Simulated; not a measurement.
# Hf: optical spectrum from first principles

Aim: the dielectric function of Hf, and the optical constants that follow from it.

Main program and level: unnamed code; DFT, PBEsol, plane-wave PAW, default files, scalar-relativistic, independent-particle optical response without local fields.

## 1. The starting structure

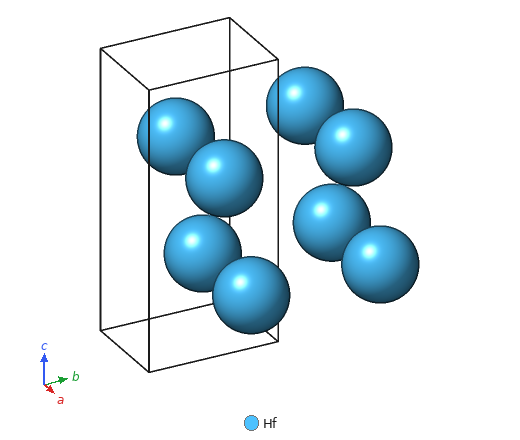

Start, viewed slightly off an axis; hafnium blue. 2×2×1 cells are drawn.

## 2. Ground state and bands

First the ground state: is it a metal or has it a gap?

This step: DFT, PBEsol, plane-wave PAW, default files, scalar-relativistic, ground state.

input.yaml reads:

```yaml
crystal:
  lattice:
    - [3.1967, 0.0, 0.0]
    - [-1.59835, 2.7684234083, 0.0]
    - [0.0, 0.0, 5.0578]
  atoms:
    - { symbol: Hf, position: [0.6666666667, 0.3333333333, 0.75] }
    - { symbol: Hf, position: [0.3333333333, 0.6666666667, 0.25] }
kpoints:
  mp_grid: { grid: [9, 9, 5] }
  band_path:
    path:
      - [[0.0, 0.0, 0.0], [0.5, 0.0, 0.0], [0.33333333, 0.33333333, 0.0], [0.0, 0.0, 0.0], [0.0, 0.0, 0.5], [0.5, 0.0, 0.5], [0.33333333, 0.33333333, 0.5], [0.0, 0.0, 0.5]]
      - [[0.5, 0.0, 0.5], [0.5, 0.0, 0.0]]
      - [[0.33333333, 0.33333333, 0.0], [0.33333333, 0.33333333, 0.5]]
    npoints: 5
scf:
  occupations: { method: fermi_dirac, width: 0.05 }
  n_extra_bands: 6
hamiltonian:
  xc: pbesol
  pseudopotentials: { kind: paw }
output:
  forces: true
  stress: true
  populations: true
  write_bands: true
```

On the command line:

```console
$ dft run input.yaml --threads 4 --pin off --max-ram 8192MiB --backend cpu --events-out ev --progress --plain --runs-dir out
```

Numbers of over 12 decimals in the logs are rounded to 6 here.

The program printed:

```text
scf.n_extra_bands = 6 over 26 filled bands (N_el = 52.0): the run solves 32 bands
Engine: dft, x86_64-unknown-linux-gnu
Pseudopotentials: kind: paw
Pseudopotential: Hf, paw, valence charge 26, recommended cutoff 420 eV (normal), Hf.paw
Functional definition: PBEsol
  exchange = pbesol_x
  correlation = pbesol_c
Crystal: 2 atoms, lattice volume = 44.761 Å³
Basis set: ecut = 420 eV, 881 PW (Γ), exchange–correlation on 48×48×72 points (8 copies of the dense FFT grid, shifted against one another)
Bands: 32, of which v1, the nominal top of the filled ones, is band 26 counted from 1 (25 counted from 0)
Symmetry: 24 space group operations
Space group: P63/mmc (ITA 194), of the structure as read, at distance tolerance 3.6e-5 Å
k-points: 36 of 405
Non-local potential: Hf, projectors of the file, l = 0: 3, l = 1: 2, l = 2: 2, l = 3: 3
PAW form: soft (Blöchl's): semilocal exchange-correlation on the pseudo side does not see the compensation charge
PAW frozen core: Hf, regenerated for the run's functional, and the local potential with it (the file was generated under x = pbe(κ = 0.804, μ = 0.219515), c = pbe(β = 0.066725))
PAW one-centre angular grid: Hf, 590 points (default); XC on 64 Gauss nodes
Initial density: superposition of atomic densities (neutral atoms: chi_scale 0, normalization atom), corrected by the library's trained network
Initial wavefunctions: pseudopotential atomic-orbital guess
Functional: x = pbesol(κ = 0.804, μ = 0.123457), c = pbesol(β = 0.046)
SCF iter   1: F=—  HF=-31196.042304 eV  |F-HF|=—  |Δ(HF+E_count)|=         —  Δρ=3.11e-3  dr2=2.07e-3  ethr=1.77e-3  ⟨swp⟩=4.7  Hψ=3820  notcnv=0
preconditioner: auto → Kerker (q_TF=auto, 2.797 Å⁻¹)  [metal: Δε(μ)=0.077 eV  Ē_g=17.517 eV  σ=0.050 eV  W_gap=0.36  n_scr=22 (ndim 8)  ℏωp=38.5 eV  f_vac=0.000  D(μ)=1.17/eV (n_scr^D=2)]
SCF iter   2: F=—  HF=-31196.042603 eV  |F-HF|=—  |Δ(HF+E_count)|=   2.99e-4  Δρ=1.82e-3  dr2=7.04e-4  ethr=3.98e-6  ⟨swp⟩=2.4  Hψ=2342  notcnv=0
SCF iter   3: F=—  HF=-31196.042766 eV  |F-HF|=—  |Δ(HF+E_count)|=   1.63e-4  Δρ=5.88e-4  dr2=1.23e-4  ethr=1.35e-6  ⟨swp⟩=2.1  Hψ=1825  notcnv=0
SCF iter   4: F=—  HF=-31196.042708 eV  |F-HF|=—  |Δ(HF+E_count)|=   5.82e-5  Δρ=1.71e-4  dr2=1.00e-5  ethr=2.36e-7  ⟨swp⟩=2.0  Hψ=2077  notcnv=0  defer=1
SCF iter   5: F=—  HF=-31196.042719 eV  |F-HF|=—  |Δ(HF+E_count)|=   1.03e-5  Δρ=2.87e-5  dr2=3.41e-7  ethr=1.93e-8  ⟨swp⟩=2.1  Hψ=1916  notcnv=0  defer=1
SCF iter   6: F=-31196.042718 eV  HF=-31196.042718 eV  |F-HF|=5.96e-8  |Δ(HF+E_count)|=   1.03e-7  Δρ=1.57e-5  dr2=9.19e-8  ethr=1.92e-10  ⟨swp⟩=6.8  Hψ=5670  notcnv=0
SCF 1 converged in 6 iterations: F = -31196.042718 eV  dr2 = 9.19e-8
  greatest PAW one-centre occupation: 0.998 electrons in one spin orbital (limit 2), on the Hf atom at site 1 (counted from 0), in its partial waves of l = 3
NSCF: frozen V_eff on 48 k-points
SCF converged after 6 iterations
Free energy (F): -31196.042718 eV
Harris-Foulkes:  -31196.042718 eV  (|F-HF|=5.96e-8)
Internal energy: -31196.032231 eV  (E = F + TS)
E sigma→0 (E₀):  -31196.037475 eV
Entropy (-TS):   -0.010487 eV (-5.244 meV/atom)
Fermi energy:    19.757357 eV
--- Per-component energies (eV) ---
  E_band       = 64.962528
  E_kinetic    = 848.507406
  E_local      = -10157.564924  (includes V_loc(G=0)·N_el)
  E_nonlocal   = -2477.488091
  E_hartree    = 4772.550132
  E_xc         = -595.245619
  E_vxc        = -531.572472  (∫ρ·V_xc dr)
  E_paw        = -13614.573087  (= ΣΔE_a)
  E_vpaw       = 2838.008155  (= ΣTr[D̂ρ^β])
  E_aug_tail   = -0.000003  (compensation charges beyond the density's cutoff)
  E_ewald      = -9974.720229
  E_core_change = 2.502183  (= ΣΔE_core)
  E_smearing   = -0.010487  (= −TS)
  E_closure    = 0.000000  (closes the sum)
  Σ components = -31196.042718   (vs F -31196.042718, Δ=0.00e0)
--- Forces (eV/Å), atoms counted from 1 ---
  atom   1  Hf    -0.00000000     0.00000000     0.00000000
  atom   2  Hf    -0.00000000    -0.00000000    -0.00000000
  max |Σ_I F_I| component: 5.55e-17 eV/Å
--- Stress (GPa, compression-positive) ---
       -3.741597      -0.000000      -0.000000
        0.000000      -3.741597      -0.000000
       -0.000000      -0.000000      -4.238547
  P = ⅓ Tr σ = -3.9072 GPa (-39.072 kbar)
--- Band table (eV; the first three rows and the last of 36) ---
  k-point 0: bands = [... 22 lower, 12.3542, 16.0189, 20.3959, 20.8961, 20.8961, 21.1700, 21.7166, 21.7166, ... 2 higher]
  k-point 1: bands = [... 22 lower, 12.7182, 15.8053, 19.9633, 20.7335, 20.7335, 20.8632, 21.4388, 21.4388, ... 2 higher]
  k-point 2: bands = [... 22 lower, 13.7050, 14.9524, 19.7054, 20.1852, 20.6816, 20.6816, 20.9585, 20.9585, ... 2 higher]
  k-point 35: bands = [... 22 lower, 17.9594, 17.9594, 18.1397, 18.3449, 19.5923, 19.5923, 21.9246, 22.7563, ... 2 higher]
--- Löwdin populations: 2 sites ---
  site symbol       q [e]
     0     Hf     25.9269
     1     Hf     25.9269
  spilling = 0.002811 (of n_electrons = 52.000000)
```

The job ended after 3.6 s (4 threads of Intel Xeon at 2.50GHz (Skylake/Cascade Lake), shared host; peak memory 0.39 GiB).

The column dr2 measures how far the density is from self-consistency, as an energy; F and HF (Harris–Foulkes) agree once it is small.

This step gave:

| Property | Result |
| --- | --- |
| free energy | -31196.0427 eV |
| Fermi energy | 19.76 eV |
| electrons | 52 |
| symmetry operations | 24 |
| pressure | -3.907 GPa |
| volume | 44.76 Å³ |
| gap on the path | 0 eV |

There are states at the Fermi level within the smearing, so the occupations stay smeared and the carriers get a Drude term. The cell is left with a pressure of -3.9 GPa, as it stands unrelaxed at this level.

Electronic bands along the path, in eV, zero at the Fermi level; # counts the bands kept:

| point | #15 | #16 | #17 | #18 | #19 | #20 | #21 | #22 |
| --- | --- | --- | --- | --- | --- | --- | --- | --- |
| Γ | -7.40 | -3.74 | 0.64 | 1.14 | 1.14 | 1.41 | 1.96 | 1.96 |
| M | -3.38 | -2.78 | -2.26 | -0.81 | 0.74 | 0.84 | 1.64 | 5.85 |
| K | -2.16 | -1.82 | -1.82 | -1.46 | 0.33 | 0.33 | 2.01 | 5.17 |
| Γ | -7.40 | -3.74 | 0.64 | 1.14 | 1.14 | 1.41 | 1.96 | 1.96 |
| A | -5.42 | -5.42 | 0.12 | 0.12 | 1.02 | 1.02 | 1.02 | 1.02 |
| L | -3.44 | -3.44 | -1.01 | -1.01 | 1.17 | 1.17 | 2.61 | 2.61 |
| H | -1.80 | -1.80 | -1.48 | -1.48 | -0.21 | -0.21 | 2.48 | 2.48 |
| A | -5.42 | -5.42 | 0.12 | 0.12 | 1.02 | 1.02 | 1.02 | 1.02 |
| jump to L | -3.44 | -3.44 | -1.01 | -1.01 | 1.17 | 1.17 | 2.61 | 2.61 |
| M | -3.38 | -2.78 | -2.26 | -0.81 | 0.74 | 0.84 | 1.64 | 5.85 |
| jump to K | -2.16 | -1.82 | -1.82 | -1.46 | 0.33 | 0.33 | 2.01 | 5.17 |
| H | -1.80 | -1.80 | -1.48 | -1.48 | -0.21 | -0.21 | 2.48 | 2.48 |

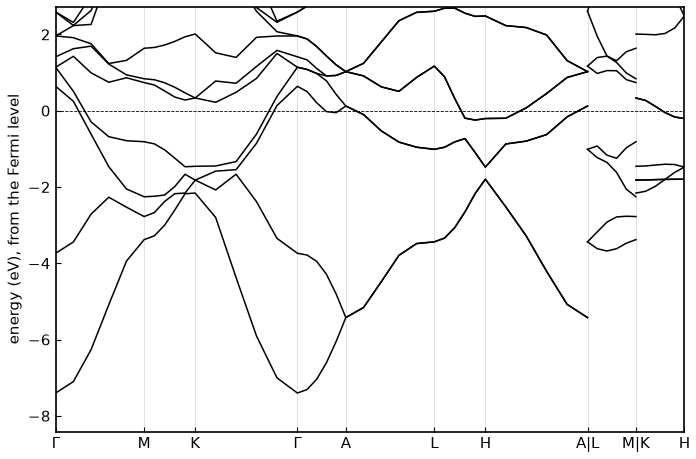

Electronic bands along the path.

## 3. Spectrum

With the density converged, the vertical transitions are summed over the zone.

This step: DFT, PBEsol, plane-wave PAW, default files, scalar-relativistic, independent-particle optical response without local fields.

input.yaml, the sections that differ from step 2:

```yaml
kpoints:
  mp_grid: { grid: [11, 11, 6] }
scf:
  occupations: { method: fermi_dirac, width: 0.05 }
output:
  optics:
    e_range: [0, 14]
    de: 0.05
    sigma: 0.1
    drude_damping: 0.05
    nscf_kmesh: { grid: [15, 15, 8] }
    bands: { spectra_wanted_up_to: 14 }
# crystal, hamiltonian: as in step 2
```

The program printed:

```text
[...]
Crystal: 2 atoms, lattice volume = 44.761 Å³
Basis set: ecut = 420 eV, 881 PW (Γ)
Bands: 32, of which v1, the nominal top of the filled ones, is band 26 counted from 1 (25 counted from 0)
Symmetry: 24 space group operations
[...]
k-points: 64 of 726
[...]
SCF iter   1: F=—  HF=-31196.036317 eV  |F-HF|=—  |Δ(HF+E_count)|=         —  Δρ=2.97e-3  dr2=1.84e-3  ethr=1.77e-3  ⟨swp⟩=4.9  Hψ=6803  notcnv=0
[...]
SCF iter   9: F=-31196.036873 eV  HF=-31196.036873 eV  |F-HF|=3.64e-12  |Δ(HF+E_count)|=  1.16e-10  Δρ=1.22e-7  dr2=6.25e-12  ethr=1.00e-12  ⟨swp⟩=3.3  Hψ=7944  notcnv=0
SCF 1 converged in 9 iterations: F = -31196.036873 eV  dr2 = 6.25e-12
[...]
NSCF: frozen V_eff on 135 k-points
output.optics: what the bands over the 49 summed would add to eps1, eps2 and the energy-loss function is held between a lower and an upper bound (7 Lanczos steps). eps1, eps2 and their loss function (loss_summed_bands) are given on every row as the summed bands alone make them. Along an axis, on a row where the two bounds hold the loss function to about 1 % of the greater of itself and 0.5 % of |1/eps|, its cell (loss_completed) is given, with the completed eps1 and eps2 that it is formed of (a cell that is left empty reads nan in the table and null in the record). The two bounds hold it so along every axis on all 280 rows up to 14.000 eV. [rest of the remark cut]
SCF converged after 9 iterations
Free energy (F): -31196.036873 eV
[...]
Internal energy: -31196.021353 eV  (E = F + TS)
E sigma→0 (E₀):  -31196.029113 eV
Entropy (-TS):   -0.015520 eV (-7.760 meV/atom)
Fermi energy:    19.726580 eV
[...]
--- Band table (eV; the first three rows and the last of 64) ---
  k-point 0: bands = [... 22 lower, 12.3540, 16.0148, 20.3994, 20.8897, 20.8897, 21.1708, 21.7094, 21.7094, ... 2 higher]
  k-point 1: bands = [... 22 lower, 12.6084, 15.8736, 20.0687, 20.7618, 20.7618, 20.9531, 21.5077, 21.5077, ... 2 higher]
  k-point 2: bands = [... 22 lower, 13.3219, 15.3100, 19.7021, 20.4221, 20.6585, 20.6585, 21.1041, 21.1041, ... 2 higher]
  k-point 63: bands = [... 22 lower, 17.6301, 17.6301, 18.6153, 18.6153, 19.5135, 19.5135, 22.2255, 22.2255, ... 2 higher]
```

Wall time 81 s (4 threads); peak memory 1.6 GiB.

Numbers from this step:

- main peak of the optical conductivity above 1 eV, first axis: 2.334 eV
- Drude plasma energy, first axis: 4.099 eV
- bands summed: 49
- spectra valid up to: 24.17 eV
- program's estimate of the k-sum error in Im epsilon: 0.74 %
- electrons in the f-sum: 23.40

The Im ε has structure finer than the step of the table below, so its rows give means over 1 eV, whole bins alone (the curve runs from 0.3 to 14 eV). Peaks (eV: height): E ∥ x or y 0.9: 42.0, 2.3: 29.6; E ∥ z 0.8: 104, 1.9: 60.2.

Im ε against photon energy; means over each step:

| photon energy (eV) | E ∥ x or y | E ∥ z |
| --- | --- | --- |
| 1 | 32.4 | 56.1 |
| 2 | 26.4 | 35.0 |
| 3 | 17.3 | 14.6 |
| 4 | 9.73 | 10.6 |
| 5 | 7.39 | 6.44 |
| 6 | 6.19 | 6.18 |
| 7 | 4.26 | 4.18 |
| 8 | 3.49 | 2.03 |
| 9 | 3.89 | 3.01 |
| 10 | 4.26 | 4.62 |
| 11 | 1.45 | 1.86 |
| 12 | 1.19 | 1.27 |
| 13 | 1.36 | 1.09 |

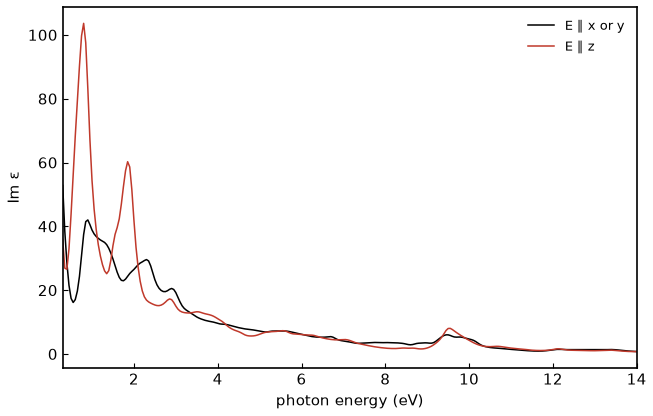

Im ε against photon energy.

The Re ε by photon energy:

| photon energy (eV) | E ∥ x or y | E ∥ z |
| --- | --- | --- |
| 1 | 10.0 | -25.1 |
| 2 | 6.99 | -27.4 |
| 3 | -6.57 | -7.15 |
| 4 | -3.36 | -6.13 |
| 5 | -2.16 | -1.82 |
| 6 | -2.52 | -2.79 |
| 7 | -2.32 | -2.71 |
| 8 | -0.838 | -1.62 |
| 9 | 0.0818 | 1.65 |
| 10 | -2.89 | -3.42 |
| 11 | -2.01 | -2.07 |
| 12 | -0.469 | -0.714 |
| 13 | -0.552 | -0.635 |
| 14 | -0.571 | -0.406 |

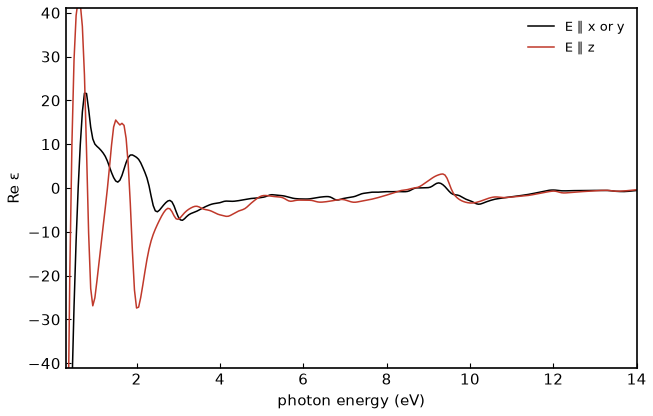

Re ε, plotted against photon energy. Below 1 eV the curve runs off the scale.

Values under 1 per cm are given as 1. The absorption coefficient by photon energy:

| photon energy (eV) | E ∥ x or y (1/cm) | E ∥ z (1/cm) |
| --- | --- | --- |
| 1.00 | 3.9e5 | 6.6e5 |
| 2.00 | 6.5e5 | 1.3e6 |
| 3.00 | 1.1e6 | 1.0e6 |
| 4.00 | 1.1e6 | 1.2e6 |
| 5.00 | 1.1e6 | 1.0e6 |
| 6.00 | 1.3e6 | 1.3e6 |
| 7.00 | 1.3e6 | 1.4e6 |
| 8.00 | 1.2e6 | 1.2e6 |
| 9.00 | 1.2e6 | 5.9e5 |
| 10.00 | 2.1e6 | 2.1e6 |
| 11.00 | 1.7e6 | 1.7e6 |
| 12.00 | 1.2e6 | 1.3e6 |
| 13.00 | 1.3e6 | 1.3e6 |
| 14.00 | 1.2e6 | 1.1e6 |

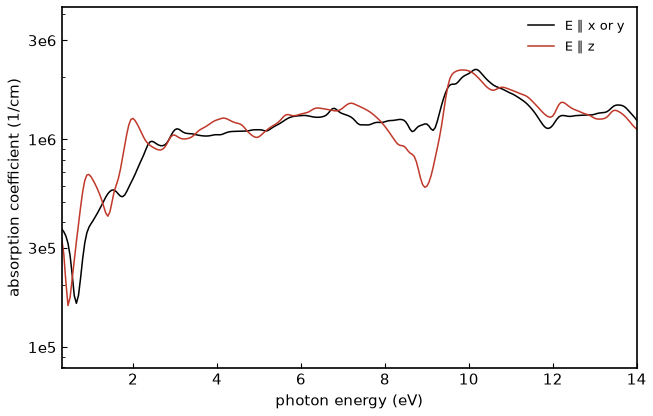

Absorption coefficient against photon energy.

Refractive index n and extinction k against photon energy:

| photon energy (eV) | n, E ∥ x or y | k, E ∥ x or y | n, E ∥ z | k, E ∥ z |
| --- | --- | --- | --- | --- |
| 2 | 4.15 | 3.19 | 3.37 | 6.23 |
| 4 | 1.85 | 2.60 | 1.80 | 3.06 |
| 6 | 1.44 | 2.14 | 1.40 | 2.18 |
| 8 | 1.19 | 1.50 | 0.643 | 1.43 |
| 10 | 1.14 | 2.05 | 1.01 | 2.11 |
| 12 | 0.675 | 0.962 | 0.650 | 1.07 |
| 14 | 0.437 | 0.873 | 0.467 | 0.790 |

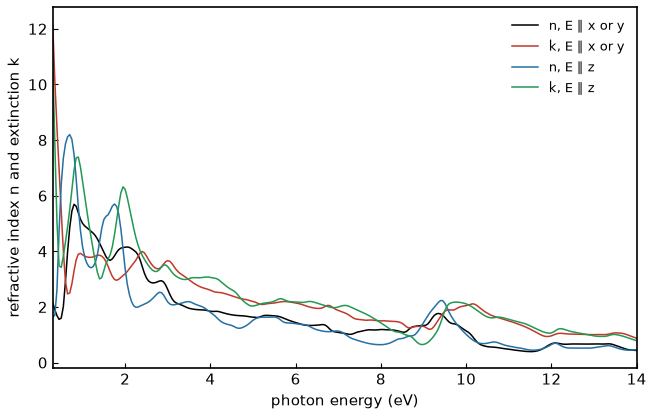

Refractive index n and extinction k, plotted against photon energy.

The reflectivity at normal incidence has structure finer than the step of the table below, so its rows give means over 0.5 eV, whole bins alone (the curve runs from 0.3 to 14 eV). Peaks (eV: height): E ∥ x or y 0.90: 61.5, 2.45: 61.4, 6.85: 46.9, 10.35: 60.2, 13.80: 40.3; E ∥ z 0.90: 77.2, 2.05: 77.3, 7.35: 53.1, 10.25: 55.4, 12.35: 42.6, 13.70: 38.9.

The reflectivity at normal incidence by photon energy; means over each step:

| photon energy (eV) | E ∥ x or y (%) | E ∥ z (%) |
| --- | --- | --- |
| 1.0 | 60.2 | 72.9 |
| 1.5 | 57.8 | 58.8 |
| 2.0 | 55.0 | 73.8 |
| 2.5 | 59.4 | 63.0 |
| 3.0 | 59.0 | 58.3 |
| 3.5 | 55.4 | 55.0 |
| 4.0 | 50.3 | 58.0 |
| 4.5 | 47.7 | 56.3 |
| 5.0 | 44.1 | 43.9 |
| 5.5 | 43.1 | 45.3 |
| 6.0 | 45.2 | 46.9 |
| 6.5 | 43.0 | 48.8 |
| 7.0 | 44.8 | 48.4 |
| 7.5 | 35.9 | 52.7 |
| 8.0 | 32.7 | 44.5 |
| 8.5 | 29.5 | 24.3 |
| 9.0 | 24.3 | 12.7 |
| 9.5 | 35.0 | 34.4 |
| 10.0 | 48.9 | 51.8 |
| 10.5 | 58.8 | 50.7 |
| 11.0 | 56.7 | 51.8 |
| 11.5 | 51.8 | 51.5 |
| 12.0 | 31.0 | 37.1 |
| 12.5 | 30.5 | 40.9 |
| 13.0 | 29.6 | 34.7 |
| 13.5 | 34.2 | 35.3 |

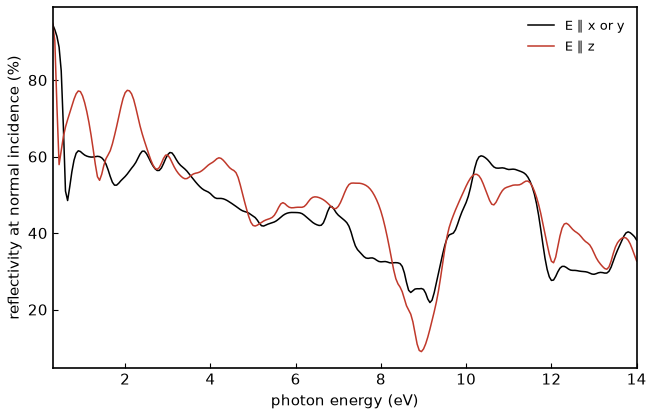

Reflectivity at normal incidence, plotted against photon energy.

At chosen wavelengths:

| wavelength (nm) | n xy | k xy | R (%) xy | 1/α xy | n z | k z | R (%) z | 1/α z |
| --- | --- | --- | --- | --- | --- | --- | --- | --- |
| 1550 | 5.69 | 3.288 | 59.0 | 38 nm | 7.50 | 6.908 | 75.0 | 18 nm |
| 633 | 4.14 | 3.141 | 54.4 | 16 nm | 3.96 | 6.303 | 75.4 | 8.0 nm |
| 450 | 2.90 | 3.372 | 56.4 | 11 nm | 2.48 | 3.286 | 56.7 | 11 nm |
| 405 | 2.41 | 3.621 | 61.0 | 8.9 nm | 2.10 | 3.323 | 59.3 | 9.7 nm |
| 308 | 1.84 | 2.582 | 50.0 | 9.5 nm | 1.78 | 3.055 | 58.3 | 8.0 nm |
| 248 | 1.63 | 2.198 | 44.5 | 9.0 nm | 1.52 | 2.033 | 42.0 | 9.7 nm |
| 193 | 1.34 | 1.964 | 42.6 | 7.8 nm | 1.22 | 2.175 | 49.4 | 7.1 nm |

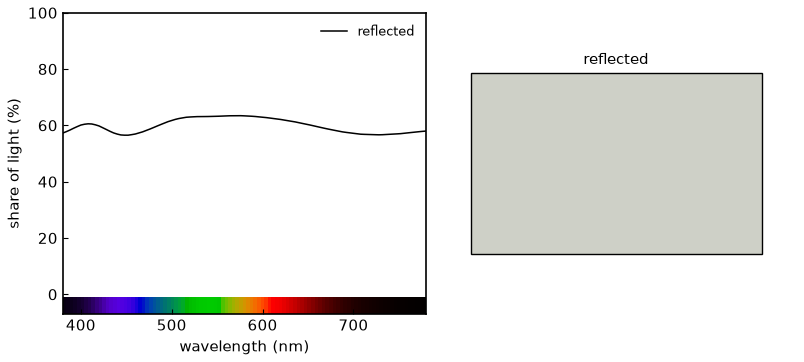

Light reflected across the visible range, with the colour that it makes of daylight (sRGB).

A polished face would reflect 63 % of daylight and look light grey (CIE x = 0.318, y = 0.340 under D65).

## 4. What came out

| Property | Result |
| --- | --- |
| gap on the path | 0 eV |
| main peak of the optical conductivity above 1 eV, first axis | 2.33 eV |
| Drude plasma energy, first axis | 4.10 eV |

In words: At this level (PBEsol, independent particles) Hf is a metal with a Drude plasma energy of 4.3 eV; it reflects 58 % at 550 nm for E ∥ x. Along x the bare Drude plasma energy is 4.1 eV; Re ε first rises through zero at 0.60 eV, far lower, because interband transitions screen the carriers. Im ε is 17 there, so the loss peak at that energy is weak. A polished face would reflect 63 % of daylight and look light grey (CIE x = 0.318, y = 0.340 under D65). In the base run ε includes the program's bounded estimate of what the bands above those summed add. The carriers' damping of 0.05 eV is typed, not computed; at 0.8 eV the carriers give 4 % of Im ε along the first axis; the rest comes from the sum over bands, which at low energy also holds close bands and the noise of the mesh. Spin-orbit coupling is left out although heavy atoms are present. The Fermi-Dirac width of 0.05 eV acts as an electron temperature of 580 K in the carriers' term.

[Logs are printed without paths, hosts, clocks, repeated set-up lines and the standing remarks that a program may print on its own settings, such as how far it seeks lower states.]

[Hosts, paths, dates, database ids (printed as entryN), source tags and the programs' standing remarks are cut or masked in the printed files.]
